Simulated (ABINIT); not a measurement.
# Bands of BP along high-symmetry lines

BP (space group P6₃mc, No. 186), a = 3.188 Å and c = 5.290 Å. These bands were computed with LDA in ABINIT (a plane-wave cutoff of 925 eV). Dots are the computed points. Zero is the top of the valence band.

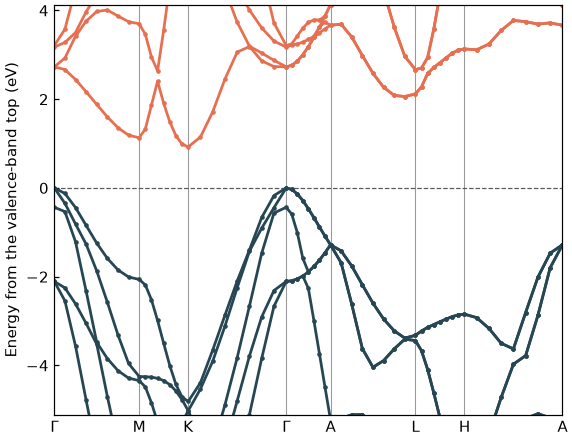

Along this path the valence-band top lies at Γ and the conduction-band bottom at K. That makes an indirect gap of 0.92 eV. Vertical transitions start at 2.73 eV, at Γ. Gaps from LDA tend to fall short of measured ones, often by a third or more. This is not the usual form of BP, which has the space group F4̄3m.

| point | highest filled (eV) | lowest empty (eV) | difference (eV) |
| --- | --- | --- | --- |
| Γ | 0.00 | 2.73 | 2.73 |
| M | −2.06 | 1.13 | 3.19 |
| K | −4.81 | 0.92 | 5.74 |
| A | −1.28 | 3.67 | 4.95 |
| L | −3.32 | 2.12 | 5.44 |
| H | −2.85 | 3.13 | 5.98 |

Measured cost of this study's runs, whether or not they are used above (ABINIT, LDA, BP, 4 atoms, cutoff 34 Ha), all on 4 MPI ranks of Arm Neoverse V2, shared host:

| run | k-mesh | wall time |
| --- | --- | --- |
| SCF | 6×6×4 | 5.7 s |
| bands | – | 9.1 s |

Each time is that of one step. Some steps read the files of earlier runs, which need not all be listed here.
